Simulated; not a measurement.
# Single-point calculation, with input and output: Ag

Ag (I4/mmm, 1 atom in the cell), computed with DFT r2SCAN, scalar-relativistic, plane waves, PAW, no spin polarisation.

The structure derives from a Materials Project entry. It belongs to a series of runs on one base structure; here: strain -0.080 along x and y, +0.080 along z, atoms carried along.

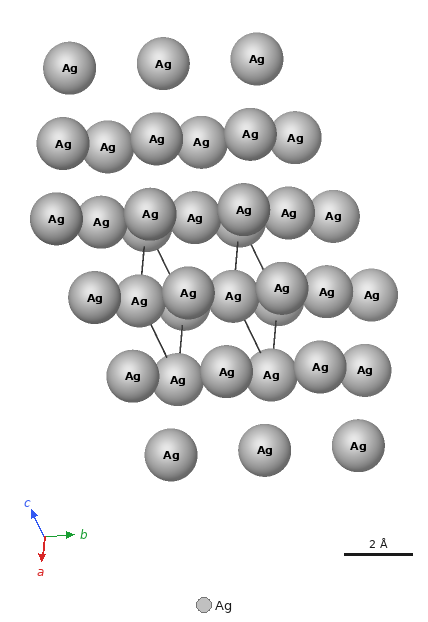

Fig. 1: The structure as given in the input (spheres-only view of the cell of the calculation, repeated 2 × 2 × 3, seen at an oblique angle). An atom can appear more than once, as a periodic image.

## Key numbers

- outcome: converged
- space group (tolerance 0.01 Å): I4/mmm (139)
- electrons treated: 19
- free energy: −7603.9122 eV
- Fermi energy: 17.992 eV
- gap on the k-point mesh: none (metallic)
- pressure: 5.38 GPa
- largest force (length of the vector): under 0.001 eV/Å
- hardware: 1 thread of Intel Xeon @ 2.50GHz (Skylake/Cascade Lake), 189 GiB of memory available, shared host
- wall time: 40 s
- peak memory: 0.5 GiB

The cell is under a pressure of 5.4 GPa at this level, so it is not at its equilibrium volume.

## The input
```yaml
crystal:
  lattice:
    - [-1.52320168, 1.52320168, 1.78810632]
    - [1.52320168, -1.52320168, 1.78810632]
    - [1.52320168, 1.52320168, -1.78810632]
  atoms:
    - { symbol: Ag, position: [0.0, 0.0, 0.0] }
basis:
  ecutwfc: 500
kpoints:
  mp_grid: { grid: [20, 20, 20] }
hamiltonian:
  xc: r2scan
scf:
  occupations: { method: gaussian, width: 0.15 }
output:
  forces: true
  stress: true
  eigenvalues: true
  write_density: true
  write_potential: true
  elf: true
  volumetric_format: npy
```

Run as:
```bash
dft run input.yaml --threads 1 --pin off --max-ram 2560MiB --backend cpu --events-out ev --progress --plain --runs-dir out
```

## What the program printed
```
Engine: dft, x86_64-unknown-linux-gnu
Pseudopotentials: kind: paw
Pseudopotential: Ag, paw, valence charge 19, recommended cutoff 500 eV (meta_gga), Ag.paw
Functional definition: r2SCAN
  parameter k0 = 0.174
  parameter k1 = 0.065
  parameter a1 = 4.9479
  exchange = r2scan_x(k0 = k0, k1 = k1, a1 = a1)
  correlation = r2scan_c
Crystal: 1 atoms, lattice volume = 16.595 Å³
Basis set: ecut = 500 eV, 411 PW (Γ), exchange–correlation on 96×96×96 points (64 copies of the dense FFT grid, shifted against one another)
Bands: 14, of which v1, the nominal top of the filled ones, is band 10 counted from 1 (9 counted from 0)
Symmetry: 16 space group operations
Space group: I4/mmm (ITA 139), of the structure as read, at distance tolerance 2.6e-5 Å
k-points: 641 of 8000
Non-local potential: Ag, projectors of the file, l = 0: 3, l = 1: 2, l = 2: 2, l = 3: 1
PAW form: soft (Blöchl's): semilocal exchange-correlation on the pseudo side does not see the compensation charge
PAW frozen core: Ag, regenerated for the run's functional (the file was generated under x = pbe(κ = 0.804, μ = 0.2195149727645171), c = pbe(β = 0.06672455060314922))
PAW one-centre angular grid: Ag, 590 points (default); XC on 160 Gauss nodes
Initial density: superposition of atomic densities (neutral atoms: chi_scale 0, normalization atom), corrected by the library's trained network
Initial wavefunctions: pseudopotential atomic-orbital guess
Functional: x = r2scan, c = r2scan; τ floored in thin density (d = 2e-4 eV/Å³)
SCF iter   1: F=—  HF=-7603.914885 eV  |F-HF|=—  |Δ(HF+E_count)|=         —  Δρ=1.09e-2  dr2=1.79e-2  dr2_τ=6.48e-4  ethr=1.77e-3  ⟨swp⟩=4.3  Hψ=45088  notcnv=0
preconditioner: auto → none  [metal: Δε(μ)=0.024 eV  Ē_g=17.484 eV  σ=0.150 eV  W_gap=0.09  n_scr=8 (ndim 8)  ℏωp=30.2 eV  f_vac=0.000  D(μ)=0.30/eV (n_scr^D=0)  sad-step TF]
SCF iter   2: F=—  HF=-7603.911971 eV  |F-HF|=—  |Δ(HF+E_count)|=   2.91e-3  Δρ=5.62e-3  dr2=3.67e-3  dr2_τ=4.38e-4  ethr=9.41e-5  ⟨swp⟩=1.0  Hψ=14102  notcnv=0
SCF iter   3: F=—  HF=-7603.912185 eV  |F-HF|=—  |Δ(HF+E_count)|=   2.13e-4  Δρ=1.41e-3  dr2=3.50e-4  dr2_τ=1.15e-5  ethr=1.93e-5  ⟨swp⟩=1.2  Hψ=9396  notcnv=0
SCF iter   4: F=—  HF=-7603.912170 eV  |F-HF|=—  |Δ(HF+E_count)|=   1.47e-5  Δρ=3.33e-4  dr2=1.27e-5  dr2_τ=1.02e-6  ethr=1.84e-6  ⟨swp⟩=2.0  Hψ=12071  notcnv=0
SCF iter   5: F=—  HF=-7603.912178 eV  |F-HF|=—  |Δ(HF+E_count)|=   8.19e-6  Δρ=6.92e-5  dr2=5.62e-7  dr2_τ=2.28e-8  ethr=6.70e-8  ⟨swp⟩=2.6  Hψ=14946  notcnv=0
SCF iter   6: F=-7603.912178 eV  HF=-7603.912178 eV  |F-HF|=4.37e-9  |Δ(HF+E_count)|=   5.03e-8  Δρ=6.76e-6  dr2=4.06e-9  dr2_τ=3.33e-10  ethr=5.26e-10  ⟨swp⟩=8.8  Hψ=57513  notcnv=0
SCF 1 converged in 6 iterations: F = -7603.912178 eV  dr2 = 4.06e-9
  greatest PAW one-centre occupation: 1.000 electrons in one spin orbital (limit 2), on the Ag atom at site 0 (counted from 0), in its partial waves of l = 1
```

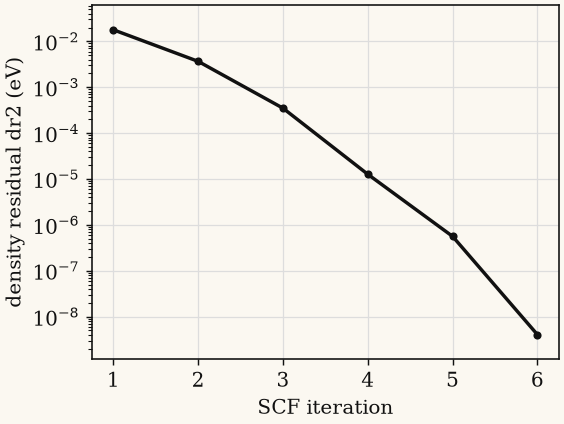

Fig. 2: Convergence of the self-consistent field: density residual dr2 against the SCF iteration. The residual falls at every step.

```
SCF converged after 6 iterations
Free energy (F): -7603.912178 eV
Harris-Foulkes:  -7603.912178 eV  (|F-HF|=4.37e-9)
Internal energy: -7603.908757 eV  (E = F + TS)
E sigma→0 (E₀):  -7603.910468 eV
Entropy (-TS):   -0.003421 eV (-3.421 meV/atom)
Fermi energy:    17.992385 eV
--- Per-component energies (eV) ---
  E_band       = -244.047744
  E_kinetic    = 528.746330
  E_local      = -2156.265014  (includes V_loc(G=0)·N_el)
  E_nonlocal   = 81.116318
  E_hartree    = 987.005406
  E_xc         = -178.825877
  E_vxc        = -263.452841  (∫ρ·V_xc dr)
  E_paw        = -3922.294959  (= ΣΔE_a)
  E_vpaw       = -427.153658  (= ΣTr[D̂ρ^β])
  E_aug_tail   = 0.000070  (compensation charges beyond the density's cutoff)
  E_vtau       = 18.947351  (kinetic-family band-sum trace: ∫τ·v_τ [+ j·A + Jᵃ·Aᵃ] dr)
  E_ewald      = -2942.881720
  E_core_change = -0.509311  (= ΣΔE_core)
  E_smearing   = -0.003421  (= −TS)
  E_closure    = -0.000000  (closes the sum)
  Σ components = -7603.912178   (vs F -7603.912178, Δ=0.00e0)
--- Forces (eV/Å), atoms counted from 1 ---
  atom   1  Ag    -0.00000000     0.00000000     0.00000000
  max |Σ_I F_I| component: 2.47e-32 eV/Å
--- Stress (GPa, compression-positive) ---
        4.662772       0.000000       0.000000
        0.000000       4.662772       0.000000
        0.000000       0.000000       6.811670
  P = ⅓ Tr σ = 5.3791 GPa (53.791 kbar)
--- Band table (eV; the first three rows and the last of 641) ---
  k-point 0: bands = ["-76.7750", "-39.2895", "-39.2895", "-39.2865", "9.8271", "12.4836", "12.4836", "13.1514", "13.4877", "14.1967", "34.9997", "37.3772", "37.3772", "40.7241"]
  k-point 1: bands = ["-76.7744", "-39.2941", "-39.2900", "-39.2885", "9.9252", "12.4513", "12.5359", "13.1409", "13.5066", "14.1792", "35.0694", "37.1612", "37.2510", "40.3412"]
  k-point 2: bands = ["-76.7727", "-39.3075", "-39.2944", "-39.2915", "10.2109", "12.3587", "12.6905", "13.1080", "13.5625", "14.1413", "35.2678", "36.5984", "36.7914", "39.3548"]
  k-point 640: bands = ["-76.7373", "-39.4674", "-39.4082", "-39.4082", "11.0010", "11.0906", "14.6906", "14.9149", "14.9149", "22.3668", "27.0514", "27.0514", "28.6487", "33.8433"]
```

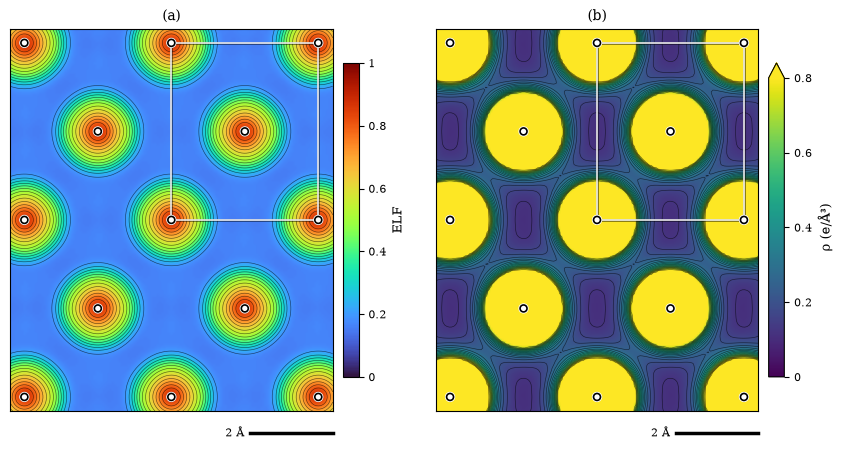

Fig. 3: (a) electron localisation function; (b) valence charge density (pseudo) on the (11̄0) plane of the conventional cell. Circles mark the nuclei in the plane (Ag). The section cuts through Ag sites. Ag–Ag (2.80 Å): ρ is about 0.24 e/Å³ halfway; the ELF is about 0.15 at the midpoint (no localised pair between them). Away from the nuclei the density in this plane falls to 0.11 e/Å³ at its lowest. The strong features right at Ag lie inside the PAW spheres (semicore, d or f shells) and say nothing about bonding. Core electrons are frozen (PAW), so the fields are smoothed inside the atomic spheres.

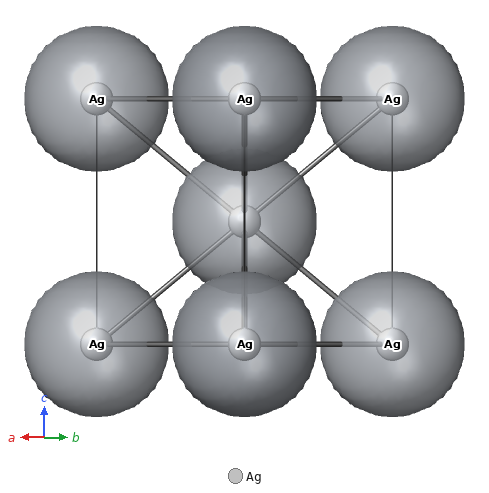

Fig. 4: Isosurface of the valence pseudo-density at 0.5 e/Å³ (grey), seen along [110]. Sticks mark near contacts. The outline is the cell set on symmetry axes. At this value the density breaks into separate islands; it holds about 85 % of the electrons treated as valence (semicore included). It is pinched off along the Ag–Ag (2.80 Å) and Ag–Ag (3.05 Å) contacts. On the grid the lowest density along these lines, outside the cores, is 0.24 e/Å³ (Ag–Ag, 2.80 Å) and 0.17 e/Å³ (Ag–Ag, 3.05 Å).
